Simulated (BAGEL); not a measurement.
# C2H8Si (dimethylsilane) at B3LYP/def2-SVP (density fitting with qzvpp-jkfit)

Aim: the energy change on altering one bond length of C2H8Si (dimethylsilane) at B3LYP/def2-SVP (density fitting with qzvpp-jkfit), from 2 runs. 

Program for the calculation: BAGEL 1.2.2.

3 further runs of the same task are left out: 3 set aside as unsound or not needed. Runs told in other sessions of the task aren't counted.

**What was measured.**

NIST CCCBDB quotes, for the gas: dipole moment 0.75 D.

The results are compared with them further down.

## Step 1: Starting point

The species is C2H8Si (11 atoms), meant as a singlet with charge 0. SMILES: `C[SiH2]C`. Geometry: relaxed at PBE0-D4/def2-TZVP.

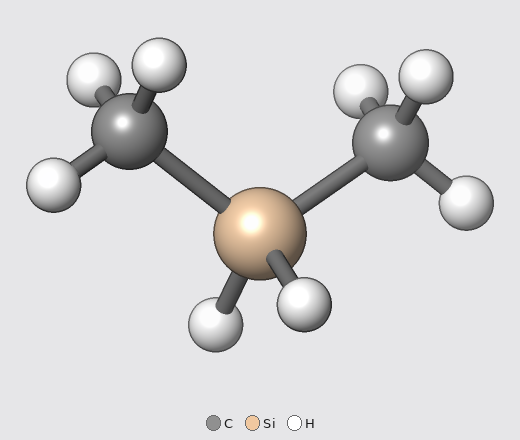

The structure, seen from a chosen angle (carbon grey, silicon light orange, hydrogen white).

## Step 2: A single-point energy at B3LYP/def2-SVP (density fitting with qzvpp-jkfit)

calc.json

```json
{ "bagel" : [

{
  "title" : "molecule",
  "basis" : "svp",
  "df_basis" : "qzvpp-jkfit",
  "angstrom" : true,
  "geometry" : [
    { "atom" : "C", "xyz" : [   -1.050200,    0.967200,   -0.661200 ] },
    { "atom" : "Si", "xyz" : [   -0.309200,   -0.653200,   -0.087600 ] },
    { "atom" : "C", "xyz" : [    1.346600,   -0.392300,    0.745700 ] },
    { "atom" : "H", "xyz" : [   -2.015800,    0.806900,   -1.146100 ] },
    { "atom" : "H", "xyz" : [   -0.391700,    1.464600,   -1.377800 ] },
    { "atom" : "H", "xyz" : [   -1.204900,    1.644900,    0.182100 ] },
    { "atom" : "H", "xyz" : [   -0.139900,   -1.564200,   -1.256100 ] },
    { "atom" : "H", "xyz" : [   -1.245100,   -1.319300,    0.863300 ] },
    { "atom" : "H", "xyz" : [    2.058200,    0.075200,    0.060400 ] },
    { "atom" : "H", "xyz" : [    1.772600,   -1.342000,    1.077400 ] },
    { "atom" : "H", "xyz" : [    1.244800,    0.255200,    1.620300 ] }
  ]
},
{ "title" : "ks", "xc_func" : "b3lyp" },
{ "title" : "print", "file" : "orbitals.molden", "orbitals" : true }

]}
```

The run is started by

```bash
BAGEL_NUM_THREADS=1 BAGEL calc.json > calc.out
```

The program printed:

```text
* using 1 threads per process

  ===============================================================
  ===============================================================

  *** Geometry ***

  { "atom" : "C", "xyz" : [     -1.984590,      1.827743,     -1.249487 ] },
  { "atom" : "Si", "xyz" : [     -0.584303,     -1.234369,     -0.165540 ] },
  { "atom" : "C", "xyz" : [      2.544705,     -0.741340,      1.409169 ] },
  { "atom" : "H", "xyz" : [     -3.809310,      1.524820,     -2.165815 ] },
  { "atom" : "H", "xyz" : [     -0.740206,      2.767693,     -2.603665 ] },
  { "atom" : "H", "xyz" : [     -2.276931,      3.108411,      0.344119 ] },
  { "atom" : "H", "xyz" : [     -0.264373,     -2.955910,     -2.373685 ] },
  { "atom" : "H", "xyz" : [     -2.352898,     -2.493116,      1.631401 ] },
  { "atom" : "H", "xyz" : [      3.889434,      0.142107,      0.114139 ] },
  { "atom" : "H", "xyz" : [      3.349729,     -2.536012,      2.035991 ] },
  { "atom" : "H", "xyz" : [      2.352331,      0.482258,      3.061923 ] },

  Number of auxiliary basis functions:      422

  Since a DF basis is specified, we compute 2- and 3-index integrals:
    o Being stored without compression. Storage requirement is 0.025 GB

  Number of basis functions:       86
  Number of electrons      :       34

    * METHOD: MOLECULE                             0.19

  *** Kohn-Sham DFT ***

    * Removing 19583 points whose weight is below 1.00e-10
    * Grid points: 144383

  === Nuclear Repulsion ===
   114.1585042208

       - DIIS with orbital gradients will be used.

  === KS iteration (b3lyp / svp) ===
      0       -348.29010134          0.11875497           0.46
      1       -359.41911562          0.11145728           0.44
      2       -361.07173447          0.12013284           0.44
      3       -370.18126101          0.02218194           0.44
      4       -370.37304153          0.00887659           0.44
      5       -370.39872650          0.00414830           0.44
      6       -370.40525201          0.00123640           0.44
      7       -370.40612932          0.00021374           0.44
      8       -370.40614581          0.00005035           0.44
      9       -370.40614684          0.00000466           0.45
     10       -370.40614685          0.00000379           0.45
     11       -370.40614685          0.00000056           0.44
     12       -370.40614685          0.00000007           0.44
     13       -370.40614685          0.00000003           0.44
     14       -370.40614685          0.00000001           0.44
    * SCF iteration converged.

    * Permanent dipole moment:
           (   -0.135140,    -0.278316,    -0.038313) a.u.

    * METHOD: KS                                   7.56

    * METHOD: PRINT                                0.02

  ===============================================================
```

Wall time 8.1 s (1 thread of Arm Neoverse V1, shared host); peak memory 0.54 GiB.

## Step 3: The distorted shape at the same level

input.json

```json
{ "bagel" : [

{
  "title" : "molecule",
  "basis" : "svp",
  "df_basis" : "qzvpp-jkfit",
  "angstrom" : true,
  "geometry" : [
    { "atom" : "C", "xyz" : [      -0.926435,       0.425019,      -1.335867 ] },
    { "atom" : "Si", "xyz" : [      -0.185435,      -1.195381,      -0.762267 ] },
    { "atom" : "C", "xyz" : [       1.470365,      -0.934481,       0.071033 ] },
    { "atom" : "H", "xyz" : [      -1.892035,       0.264719,      -1.820767 ] },
    { "atom" : "H", "xyz" : [      -0.267935,       0.922419,      -2.052467 ] },
    { "atom" : "H", "xyz" : [      -1.204900,       1.644900,       0.182100 ] },
    { "atom" : "H", "xyz" : [      -0.016135,      -2.106381,      -1.930767 ] },
    { "atom" : "H", "xyz" : [      -1.121335,      -1.861481,       0.188633 ] },
    { "atom" : "H", "xyz" : [       2.181965,      -0.466981,      -0.614267 ] },
    { "atom" : "H", "xyz" : [       1.896365,      -1.884181,       0.402733 ] },
    { "atom" : "H", "xyz" : [       1.368565,      -0.286981,       0.945633 ] }
  ]
},

{ "title" : "ks", "xc_func" : "b3lyp" },

{ "title" : "print", "file" : "orbitals.molden", "orbitals" : true }

]}
```

The run is started by

```bash
BAGEL_NUM_THREADS=1 BAGEL input.json > input.out
```

The program printed:

```text
* using 1 threads per process

  ===============================================================
  ===============================================================

  *** Geometry ***

  { "atom" : "C", "xyz" : [     -1.750708,      0.803170,     -2.524423 ] },
  { "atom" : "Si", "xyz" : [     -0.350421,     -2.258943,     -1.440476 ] },
  { "atom" : "C", "xyz" : [      2.778587,     -1.765913,      0.134233 ] },
  { "atom" : "H", "xyz" : [     -3.575428,      0.500246,     -3.440751 ] },
  { "atom" : "H", "xyz" : [     -0.506324,      1.743119,     -3.878601 ] },
  { "atom" : "H", "xyz" : [     -2.276931,      3.108411,      0.344119 ] },
  { "atom" : "H", "xyz" : [     -0.030491,     -3.980483,     -3.648621 ] },
  { "atom" : "H", "xyz" : [     -2.119016,     -3.517689,      0.356465 ] },
  { "atom" : "H", "xyz" : [      4.123316,     -0.882466,     -1.160796 ] },
  { "atom" : "H", "xyz" : [      3.583610,     -3.560586,      0.761055 ] },
  { "atom" : "H", "xyz" : [      2.586213,     -0.542315,      1.786987 ] },

  Number of auxiliary basis functions:      422

  Since a DF basis is specified, we compute 2- and 3-index integrals:
    o Being stored without compression. Storage requirement is 0.025 GB

  Number of basis functions:       86
  Number of electrons      :       34

    * METHOD: MOLECULE                             0.19

  *** Kohn-Sham DFT ***

    * Removing 18700 points whose weight is below 1.00e-10
    * Grid points: 145266

  === Nuclear Repulsion ===
   111.8578443069

       - DIIS with orbital gradients will be used.

  === KS iteration (b3lyp / svp) ===
      0       -347.79843949          0.11664418           0.47
      1       -357.31407987          0.10914076           0.45
      2       -354.07934214          0.12167975           0.45
      3       -367.23868284          0.06469210           0.45
      4       -369.91872499          0.02613829           0.45
      5       -370.26612022          0.00460159           0.45
      6       -370.27697269          0.00313558           0.45
      7       -370.28386905          0.00042329           0.45
      8       -370.28395574          0.00021316           0.45
      9       -370.28397462          0.00005001           0.45
     10       -370.28397574          0.00001005           0.45
     11       -370.28397580          0.00000220           0.44
     12       -370.28397581          0.00000126           0.45
     13       -370.28397581          0.00000114           0.45
     14       -370.28397581          0.00000004           0.45
     15       -370.28397581          0.00000003           0.45
     16       -370.28397581          0.00000001           0.44
    * SCF iteration converged.

    * Permanent dipole moment:
           (   -0.220911,     0.019306,     0.218784) a.u.

    * METHOD: KS                                   8.54

    * METHOD: PRINT                                0.02

  ===============================================================
```

Run time: 9 s. Hardware: 1 thread of Arm Neoverse V1, shared host; peak memory 0.54 GiB.

## Step 4: Summary of results

At B3LYP/def2-SVP (density fitting with qzvpp-jkfit):

| quantity | value |
| --- | --- |
| first shape: total energy | -370.40615 Eh |
| first shape: dipole moment | 0.79 D |
| first shape: HOMO energy | -8.56 eV |
| first shape: LUMO energy | 1.34 eV |
| first shape: HOMO–LUMO gap | 9.89 eV |
| distorted shape: total energy | -370.28398 Eh |
| distorted shape: dipole moment | 0.79 D |
| distorted shape: HOMO energy | -7.78 eV |
| distorted shape: LUMO energy | -2.12 eV |
| distorted shape: HOMO–LUMO gap | 5.66 eV |
| energy change with the C1–H6 bond stretched from 1.093 to 1.967 Å | 3.324 eV |

**Reading.** With the C1–H6 bond stretched from 1.093 to 1.967 Å the energy rises by 3.32 eV (321 kJ/mol). The first shape isn't relaxed at this level, so the change isn't measured from a minimum. A restricted reference can't describe the breaking bond well at this length. The measured dipole moment is 0.75 D (NIST CCCBDB); the computed value is 0.04 D (6 %) too high.
